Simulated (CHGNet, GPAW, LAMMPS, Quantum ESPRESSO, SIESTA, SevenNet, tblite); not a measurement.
**Amorphous Ge (75 atoms) in GPAW**

Wanted: GPAW inputs and outputs for amorphous Ge (75 atoms), checked against a plane-wave reference.

Method: the method is named at each step, in GPAW 26.7.0.

## 1. Starting point

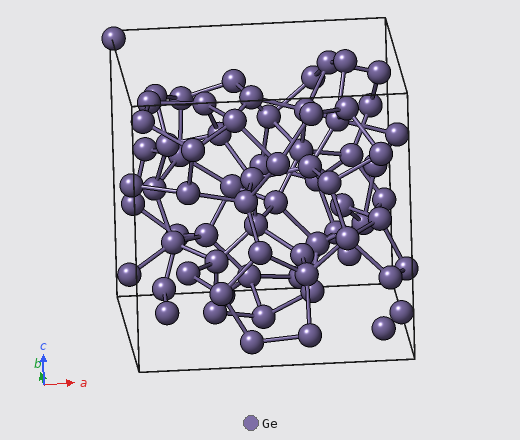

The cell as given, slightly off an axis (germanium purple). Bonds to atoms that aren't drawn are left out.

The cell holds 75 atoms: 75 Ge. Cell: a = 12.122 Å, b = 12.122 Å, c = 12.122 Å, α = 90.0°, β = 90.0°, γ = 90.0°. 75 atoms (75 Ge) placed at random at 5.08 g/cm³, melted at 3500 K for 10 ps at fixed volume with the Tersoff potential (Tersoff, Phys. Rev. B 39, 5566 (1989)). Quenched from 3500 K to 700 K at 20 K/ps and fixed volume, held 5 ps.

The yardstick, on the same geometry:

```
method                 : Kohn-Sham DFT, PBE, SSSP efficiency 1.3.0 pseudopotentials, plane waves (Quantum ESPRESSO 7.5); sssp-pbe-1.3.0-efficiency, cutoffs 45/360 Ry, Γ point
r.m.s. force component : 0.55 eV/Å
longest force          : 1.906 eV/Å
pressure               : 1.698 GPa
time                   : 5.9 min on 4 MPI ranks of Arm Neoverse V2, shared host
CPU time               : 24 min
```

## 2. PBE, LCAO dzp, h 0.2 Å

Method: Kohn-Sham DFT, PBE, PAW, atomic orbitals (dzp).

run.py

```python
import numpy as np
from ase.io import read
from gpaw import GPAW, FermiDirac

atoms = read("structure.xyz")
atoms.calc = GPAW(
    mode="lcao",
    basis="dzp",
    h=0.2,
    xc="PBE",
    kpts={"size": (1, 1, 1), "gamma": True},
    occupations=FermiDirac(0.05),
    maxiter=200,
    symmetry={"point_group": False},
    txt="gpaw.txt",
)
energy = atoms.get_potential_energy(force_consistent=True)
forces = atoms.get_forces()
print(f"energy {energy:.6f} eV")
print("forces (eV/A)")
for i, (a, f) in enumerate(zip(atoms, forces)):
    print(f"{i:4d} {a.symbol:2s} {f[0]:10.5f} {f[1]:10.5f} {f[2]:10.5f}")
print(f"Fermi level {atoms.calc.get_fermi_level():.4f} eV")
for k in range(len(atoms.calc.get_ibz_k_points())):
    for s in range(atoms.calc.get_number_of_spins()):
        e = atoms.calc.get_eigenvalues(kpt=k, spin=s)
        n = np.searchsorted(e, atoms.calc.get_fermi_level())
        print(f"k {k} spin {s} levels about the Fermi level:", np.round(e[max(n - 6, 0):n], 4).tolist(), "|", np.round(e[n:n + 6], 4).tolist())
```

structure.xyz

```xyz
75
Lattice="12.12210 0.00000 0.00000 0.00000 12.12210 0.00000 0.00000 0.00000 12.12210" Properties=species:S:1:pos:R:3 pbc="T T T"
Ge 9.53803 9.85102 3.09441
Ge 10.96832 2.89597 5.63896
Ge 7.95028 0.98735 11.11063
Ge 10.24669 12.03906 1.45441
Ge 8.70767 1.67952 7.73960
Ge 3.80755 5.46937 0.99316
Ge 8.81083 11.13088 9.84024
Ge 6.74498 7.44212 5.29954
Ge 5.04061 0.64005 0.94237
Ge 7.58504 1.50363 3.66451
Ge 3.88756 4.87114 3.47092
Ge 1.90038 9.77744 0.92067
Ge 10.95826 2.30817 0.80345
Ge 11.98464 5.06340 8.81374
Ge 5.52525 0.83485 4.93624
Ge 8.04495 4.09412 7.83039
Ge 2.73766 9.35656 7.10767
Ge 3.72924 8.54657 3.63796
Ge 5.79000 7.27096 10.18523
Ge 3.76658 0.75315 3.17066
Ge 4.53415 10.35252 0.35203
Ge 4.22176 5.55253 9.08551
Ge 10.25130 9.26056 6.76086
Ge 1.36665 11.43381 6.85093
Ge 1.83698 7.41376 0.49725
Ge 10.97923 1.26979 9.05703
Ge 5.68684 5.20450 4.96206
Ge 4.96945 9.10539 5.64393
Ge 0.57544 1.47017 10.98190
Ge 6.41332 0.81315 8.95435
Ge 1.63842 8.23369 10.17868
Ge 0.11019 2.93488 7.68650
Ge 10.51180 6.58521 4.41305
Ge 9.63513 2.68129 10.79521
Ge 9.34432 8.83253 11.15379
Ge 7.98955 8.28776 7.35593
Ge 1.43295 7.36587 6.21209
Ge 5.51750 4.32529 7.30708
Ge 12.00694 5.70042 0.52125
Ge 0.09734 11.16276 12.03894
Ge 2.49024 1.62072 7.59159
Ge 11.27525 10.92601 8.50499
Ge 8.80658 10.59593 5.33663
Ge 9.88181 6.27755 11.90790
Ge 11.09912 6.65140 7.00160
Ge 5.04073 1.89468 6.98972
Ge 2.47776 2.78905 3.59735
Ge 11.19646 0.55701 3.61505
Ge 9.38105 0.96953 5.37748
Ge 8.11526 5.67169 1.68631
Ge 1.05377 4.03339 11.10748
Ge 2.12343 6.52339 3.96332
Ge 0.73872 11.04360 4.50251
Ge 6.76413 10.48307 8.33891
Ge 8.53760 7.48928 3.30958
Ge 5.99595 6.47744 0.38973
[... 15 atom lines left out ...]
Ge 5.56477 8.55214 1.68218
Ge 5.21408 9.66071 10.27275
Ge 7.60298 4.13339 3.80101
Ge 9.46615 4.79926 5.77885
```

Launch:

```sh
OMP_NUM_THREADS=1 python run.py > output.txt
```

The program printed:

```text
energy -306.247524 eV
forces (eV/A)
   0 Ge    0.54976   -0.06657   -0.17297
   1 Ge    0.76296    0.39201   -0.66620
   2 Ge   -0.23325    0.53207   -1.25168
   3 Ge   -0.02115   -0.81115   -0.83425
   4 Ge   -0.23384   -0.61462    1.00732
   5 Ge   -0.10820    0.29359   -0.58174
   6 Ge   -0.02452   -0.51773   -0.51102
   7 Ge    0.70441    0.04365   -0.25236
   8 Ge    0.00780   -0.17877   -0.01836
   9 Ge    0.02345    0.61918   -0.18404
  10 Ge   -1.21730   -0.45806   -0.67877
  11 Ge    0.69714    1.44882   -0.26856
  12 Ge    0.46217    0.87451   -0.03765
  13 Ge   -0.36836   -0.49457    1.29458
  14 Ge    0.15071    0.49698   -1.21738
  15 Ge   -0.52519    0.01959   -0.88490
  16 Ge    0.76752   -0.13815   -0.71592
  17 Ge    0.43271   -0.27154   -0.55129
  18 Ge   -0.02035   -0.59453   -0.09628
  19 Ge    0.06733   -0.48626   -0.31015
  20 Ge   -1.01936    0.24206    0.35545
  21 Ge    0.44251    0.13522    0.14041
  22 Ge    0.19334    0.35736    1.51754
  23 Ge   -0.10204    0.71937    0.30029
[...]
67 Ge    0.40256   -0.72743    0.14213
  68 Ge   -0.22082   -0.31883    1.03734
  69 Ge    0.68997    0.02148    0.31041
  70 Ge   -0.13201    0.03952   -0.15930
  71 Ge   -0.09555    0.20295    0.40614
  72 Ge    0.21767    0.17990   -1.12431
  73 Ge    0.75131   -0.23537   -0.11330
  74 Ge   -1.34768   -0.62011   -0.07795
Fermi level 5.3180 eV
k 0 spin 0 levels about the Fermi level: [4.8357, 4.9504, 5.055, 5.1237, 5.1604, 5.2599] | [5.3915, 5.435, 5.5063, 5.5843, 5.6162, 5.7403]
```

gpaw.txt:

```text
Input parameters:
  mode=LCAO(),
  basis={'default': 'dzp'},
  h=0.2,
  kpts=MonkhorstPack(size=(1, 1, 1), gamma=True),
  maxiter=200,
  occupations=Occupations(name='fermi-dirac', width=0.05, fixmagmom=False),
  symmetry=Symmetry(point_group=False),
  xc=XC(name='PBE')
Unit cell  # Å
| periodic |         x |         y |         z |   lengths |    angles |
|----------|-----------|-----------|-----------|-----------|-----------|
|      yes | 12.122100 |  0.000000 |  0.000000 | 12.122100 | 90.000000 |
|      yes |  0.000000 | 12.122100 |  0.000000 | 12.122100 | 90.000000 |
|      yes |  0.000000 |  0.000000 | 12.122100 | 12.122100 | 90.000000 |
Number of symmetries: 1
Symmetry operations  # r_c * U_cc + t_c -> r_c
|   | kind |            matrix            |
|---|------|------------------------------|
| 0 |  E   |  1, 0, 0,  0, 1, 0,  0, 0, 1 |
BZ-sampling:
  Number of BZ points: 1
  Number of IBZ points: 1
  Monkhorst-Pack size: [1, 1, 1]
  Monkhorst-Pack shift: [0, 0, 0]
[... lines left out ...]
  Fermi-Dirac:
[... lines left out ...]
xc functional:
  name: PBE with 2 nearest neighbor stencil
interpolation: tri-quintic # 5. degree polynomial
convergence criteria:
- Maximum [total energy] change in last 3 cyles: 0.0005 eV / valence electron
- Maximum integral of absolute [dens]ity change: 0.0001 electrons / valence electron
- Maximum integral of absolute [eigenst]ate change: 4e-08 eV^2 / valence electron
maximum number of iterations: 200
SCF iterations
|iter     |      energy | eigst |  dens |
|---------|-------------|-------|-------|
|iter:   1| -306.722304 |      c|       |
|iter:   2| -306.576418 |      c| -1.09 |
|iter:   3| -313.133522 |      c| -1.12 |
|iter:   4| -315.994916 |      c| -1.19 |
|iter:   5| -306.683984 |      c| -1.09 |
|iter:   6| -306.331817 |      c| -1.75 |
|iter:   7| -306.240306 |      c| -1.96 |
|iter:   8| -306.177265 |      c| -2.14 |
|iter:   9| -306.171220c|      c| -2.40 |
|iter:  10| -306.164497c|      c| -2.52 |
|iter:  11| -306.160119c|      c| -2.65 |
[...]
|iter:  15| -306.157734c|      c| -3.85 |
|iter:  16| -306.157647c|      c| -3.96 |
|iter:  17| -306.157729c|      c| -4.18c|
Converged in 17 steps
Energy contributions relative to reference atoms: (reference = -4282322.838938)
Energy contributions:
  Kinetic:        1049.251067
  Coulomb:        -949.163347
  Zero:              0.554439
  External:          0.000000
  Xc:             -406.710092
  Entropy:          -0.179591
  Spinorbit:         0.000000
  ----------------------------
  Free energy:    -306.247524
  Extrapolated:   -306.157729
dipole moment: (27.705300, -33.043775, -16.496590)  # |e|*Ang
Fermi level: 5.318
Eigenvalues  # (at kpt = [0.000, 0.000, 0.000])
| band index |      eig [eV] | occ [0-2] |
|------------|---------------|-----------|
|          0 |        -7.248 |     2.000 |
|        ... |               |           |
|        142 |         4.757 |     2.000 |
|        143 |         4.765 |     2.000 |
[...]
|        157 |         5.959 |     0.000 |
|        ... |               |           |
|        183 |         7.571 |     0.000 |
Gap: 0.132 eV
Transition (v -> c):
  (s=0, k=0, n=149, [0.00, 0.00, 0.00]) -> (s=0, k=0, n=150, [0.00, 0.00, 0.00])
No difference between direct/indirect transitions
```

Hardware: 1 thread of Arm Neoverse V2, shared host.

Banners, paths, timers and routine set-up lines are dropped from the logs unmarked, and long logs keep their key lines alone; longer cuts are marked.

Compared with the plane-wave run:

- r.m.s. force component: 0.6006 eV/Å
- r.m.s. difference of force components: 64.33 meV/Å
- longest difference of force vectors: 191.2 meV/Å
- force difference over r.m.s. force: 11.7 %
- slope of forces against the reference's: 1.089
- correlation of force components: 0.9976
- spacing of highest filled and lowest empty level: 0.1316 eV

Levels nearest the highest filled one (eV from it): -0.42, -0.31, -0.20, -0.14, -0.10, 0.00, 0.13, 0.18, 0.25, 0.32, 0.36, 0.48.

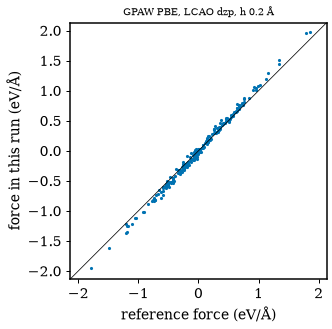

Force components against those of the reference; the line marks equality.

The surroundings of Ge62, which bears the longest force, nearest first, numbered as they follow in the input and with coordinates relative to it.

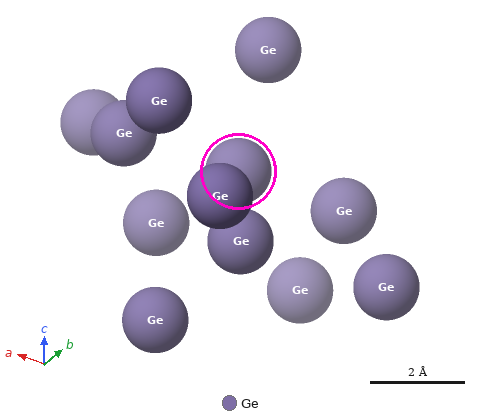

The atoms of the table, within 4.1 Å (arrows a, b, c point along x, y, z); some may hide others; the central atom is ringed.

```
atom      x      y      z  distance (Å)     Fx     Fy  Fz (eV/Å)
Ge62   0.00   0.00   0.00          0.00  -0.54  -0.43       1.96
 Ge3   0.38   0.64  -2.23          2.35  -0.23   0.53      -1.25
 Ge9  -2.53   0.30  -0.27          2.56   0.01  -0.18      -0.02
Ge71   0.33  -2.65  -0.06          2.67  -0.13   0.04      -0.16
Ge10   0.02   1.16   2.45          2.71   0.02   0.62      -0.18
 Ge4   2.68  -0.43   0.24          2.72  -0.02  -0.81      -0.83
 Ge1   1.97  -2.61   1.88          3.77   0.55  -0.07      -0.17
Ge21  -3.03  -2.11  -0.86          3.80  -1.02   0.24       0.36
Ge13   3.39   1.97  -0.41          3.94   0.46   0.87      -0.04
 Ge7   1.24  -1.33  -3.50          3.94  -0.02  -0.52      -0.51
Ge34   2.07   2.34  -2.54          4.03   0.57   0.52      -0.26
Ge66  -2.94   1.31  -2.56          4.12   0.25   0.47       0.57
```

Atoms are counted from 1 here, from 0 in the log.

Forces lie 12 % from the reference's.

## 3. PBE, LCAO szp(dzp), h 0.2 Å

Method: Kohn-Sham DFT, PBE, PAW, atomic orbitals (szp(dzp)).

Changes to run.py since step 2:

```diff
@@ -7,3 +7,3 @@
     mode="lcao",
-    basis="dzp",
+    basis="szp(dzp)",
     h=0.2,
```

structure.xyz is that of step 2.

The program printed:

```text
energy -295.670486 eV
forces (eV/A)
   0 Ge    0.69787   -0.09067   -0.23046
   1 Ge    0.84637    0.46805   -0.73790
   2 Ge   -0.30642    0.57457   -1.39926
   3 Ge   -0.06528   -0.89750   -0.98914
   4 Ge   -0.31468   -0.74920    1.08950
   5 Ge   -0.29310    0.31451   -0.63587
   6 Ge    0.07046   -0.62886   -0.54123
   7 Ge    0.88165    0.04004   -0.31116
   8 Ge   -0.03158   -0.05671   -0.00287
   9 Ge    0.14727    0.62409   -0.34845
  10 Ge   -1.15671   -0.52322   -0.79957
  11 Ge    0.76192    1.56435   -0.33295
  12 Ge    0.44687    1.06448    0.09323
  13 Ge   -0.51060   -0.41235    1.55256
  14 Ge    0.10910    0.58468   -1.40517
  15 Ge   -0.61400    0.05330   -0.96641
  16 Ge    0.90726   -0.17858   -0.79455
  17 Ge    0.44208   -0.50295   -0.70607
  18 Ge   -0.08884   -0.62541   -0.19970
  19 Ge    0.05467   -0.65426   -0.36307
  20 Ge   -1.18857    0.28728    0.42695
  21 Ge    0.50355    0.21970    0.13075
  22 Ge    0.32054    0.33496    1.73032
  23 Ge   -0.21458    0.88048    0.40346
[...]
67 Ge    0.49197   -1.00146    0.08456
  68 Ge   -0.21431   -0.33082    1.20679
  69 Ge    0.65006    0.16525    0.37895
  70 Ge   -0.25512   -0.00672   -0.28002
  71 Ge   -0.08392    0.20228    0.62720
  72 Ge    0.37722    0.32191   -1.18999
  73 Ge    0.91745   -0.32996   -0.13267
  74 Ge   -1.56514   -0.61472   -0.06726
Fermi level 5.1817 eV
k 0 spin 0 levels about the Fermi level: [4.6826, 4.8073, 4.9178, 4.9839, 5.0186, 5.1227] | [5.2493, 5.3207, 5.3607, 5.4596, 5.5049, 5.6024]
```

gpaw.txt:

```text
Input parameters:
  mode=LCAO(),
  basis={'default': 'szp(dzp)'},
  h=0.2,
  kpts=MonkhorstPack(size=(1, 1, 1), gamma=True),
  maxiter=200,
  occupations=Occupations(name='fermi-dirac', width=0.05, fixmagmom=False),
  symmetry=Symmetry(point_group=False),
  xc=XC(name='PBE')
Unit cell  # Å
| periodic |         x |         y |         z |   lengths |    angles |
[... lines left out ...]
  Fermi-Dirac:
[... lines left out ...]
convergence criteria:
- Maximum [total energy] change in last 3 cyles: 0.0005 eV / valence electron
[... lines left out ...]
Converged in 17 steps
[... lines left out ...]
  Free energy:    -295.670486
  Extrapolated:   -295.584070
dipole moment: (28.461732, -34.191545, -16.826588)  # |e|*Ang
Fermi level: 5.182
Eigenvalues  # (at kpt = [0.000, 0.000, 0.000])
| band index |      eig [eV] | occ [0-2] |
|------------|---------------|-----------|
|          0 |        -7.451 |     2.000 |
|        ... |               |           |
|        142 |         4.598 |     2.000 |
|        143 |         4.617 |     2.000 |
[...]
|        157 |         5.847 |     0.000 |
|        ... |               |           |
|        183 |         7.608 |     0.000 |
Gap: 0.127 eV
Transition (v -> c):
  (s=0, k=0, n=149, [0.00, 0.00, 0.00]) -> (s=0, k=0, n=150, [0.00, 0.00, 0.00])
No difference between direct/indirect transitions
```

Against the reference:

| Property | Result |
| --- | --- |
| r.m.s. force component | 0.6824 eV/Å |
| r.m.s. difference of force components | 169.2 meV/Å |
| longest difference of force vectors | 482.7 meV/Å |
| force difference over r.m.s. force | 30.76 % |
| slope of forces against the reference's | 1.222 |
| correlation of force components | 0.9852 |
| spacing of highest filled and lowest empty level | 0.1266 eV |

This is a coarse setting, run to see what it loses.

Against the first run (12 %), the force difference from the reference is 31 %, with 675 basis functions against 975: the smaller basis costs accuracy.

## 4. PBE, LCAO sz(dzp), h 0.2 Å

Method: Kohn-Sham DFT, PBE, PAW, atomic orbitals (sz(dzp)).

Changes to run.py since step 3:

```diff
@@ -7,3 +7,3 @@
     mode="lcao",
-    basis="szp(dzp)",
+    basis="sz(dzp)",
     h=0.2,
```

structure.xyz is that of step 3.

The program printed:

```text
energy -286.757347 eV
forces (eV/A)
   0 Ge    0.68799   -0.16332   -0.24985
   1 Ge    0.93445    0.61910   -0.72981
   2 Ge   -0.33296    0.64329   -1.43466
   3 Ge    0.00894   -0.94908   -1.00190
   4 Ge   -0.41037   -0.85168    1.05803
   5 Ge   -0.29310    0.29862   -0.68993
   6 Ge    0.10937   -0.79990   -0.54625
   7 Ge    0.96152    0.00678   -0.33446
   8 Ge   -0.05839   -0.08359    0.03180
   9 Ge    0.12933    0.69513   -0.42793
  10 Ge   -1.17552   -0.51626   -0.81971
  11 Ge    0.84799    1.75760   -0.28473
  12 Ge    0.43587    1.21764    0.16202
  13 Ge   -0.54084   -0.42473    1.65939
  14 Ge    0.12641    0.54458   -1.47743
  15 Ge   -0.65117    0.08409   -1.07286
  16 Ge    1.07583   -0.15937   -0.89600
  17 Ge    0.50830   -0.53365   -0.74917
  18 Ge   -0.09103   -0.69734   -0.22464
  19 Ge    0.13259   -0.78896   -0.36702
  20 Ge   -1.29451    0.30315    0.43836
  21 Ge    0.58170    0.24229    0.10535
  22 Ge    0.32818    0.39609    1.95325
  23 Ge   -0.32037    0.96198    0.33253
[...]
67 Ge    0.59135   -1.11081    0.05653
  68 Ge   -0.27455   -0.33973    1.34334
  69 Ge    0.74470    0.22781    0.42548
  70 Ge   -0.29907   -0.04564   -0.34192
  71 Ge   -0.05887    0.24060    0.76885
  72 Ge    0.38696    0.33897   -1.33874
  73 Ge    1.00773   -0.43427   -0.14510
  74 Ge   -1.72698   -0.71679   -0.13333
Fermi level 5.2622 eV
k 0 spin 0 levels about the Fermi level: [4.7367, 4.8734, 4.9924, 5.0564, 5.0995, 5.2004] | [5.3274, 5.4261, 5.4366, 5.5551, 5.6134, 5.695]
```

gpaw.txt:

```text
Input parameters:
  mode=LCAO(),
  basis={'default': 'sz(dzp)'},
  h=0.2,
  kpts=MonkhorstPack(size=(1, 1, 1), gamma=True),
  maxiter=200,
  occupations=Occupations(name='fermi-dirac', width=0.05, fixmagmom=False),
  symmetry=Symmetry(point_group=False),
  xc=XC(name='PBE')
Unit cell  # Å
| periodic |         x |         y |         z |   lengths |    angles |
[... lines left out ...]
  Fermi-Dirac:
[... lines left out ...]
convergence criteria:
- Maximum [total energy] change in last 3 cyles: 0.0005 eV / valence electron
[... lines left out ...]
Converged in 16 steps
[... lines left out ...]
  Free energy:    -286.757347
  Extrapolated:   -286.675139
dipole moment: (28.683899, -34.351350, -16.571190)  # |e|*Ang
Fermi level: 5.262
Eigenvalues  # (at kpt = [0.000, 0.000, 0.000])
| band index |      eig [eV] | occ [0-2] |
|------------|---------------|-----------|
|          0 |        -7.528 |     2.000 |
|        ... |               |           |
|        142 |         4.644 |     2.000 |
|        143 |         4.677 |     2.000 |
[...]
|        157 |         5.960 |     0.000 |
|        ... |               |           |
|        183 |         7.902 |     0.000 |
Gap: 0.127 eV
Transition (v -> c):
  (s=0, k=0, n=149, [0.00, 0.00, 0.00]) -> (s=0, k=0, n=150, [0.00, 0.00, 0.00])
No difference between direct/indirect transitions
```

Numbers from this run, and their distance from the reference:

```yaml
r_m_s_force_component: 0.745 eV/Å
r_m_s_difference_of_force_components: 235.2 meV/Å
longest_difference_of_force_vectors: 680.7 meV/Å
force_difference_over_r_m_s_force: 42.77 %
slope_of_forces_against_the_reference_s: 1.326
correlation_of_force_components: 0.9789
spacing_of_highest_filled_and_lowest_empty_level: 0.127 eV
```

This is a coarse setting, run to see what it loses.

Against the first run (12 %), the force difference from the reference is 43 %, with 300 basis functions against 975: the smaller basis costs accuracy.

(Part 1 of 2 ends here.)

[Also dropped from logs without a mark: logging warnings of Python, and SIESTA's first energy breakdown and zero terms.]

[Logs are printed without paths, hosts, clocks, repeated set-up lines and the standing remarks that a program may print on its own settings, such as how far it seeks lower states.]

[Hosts, paths, dates, database ids (printed as entryN), source tags and the programs' standing remarks are cut or masked in the printed files.]
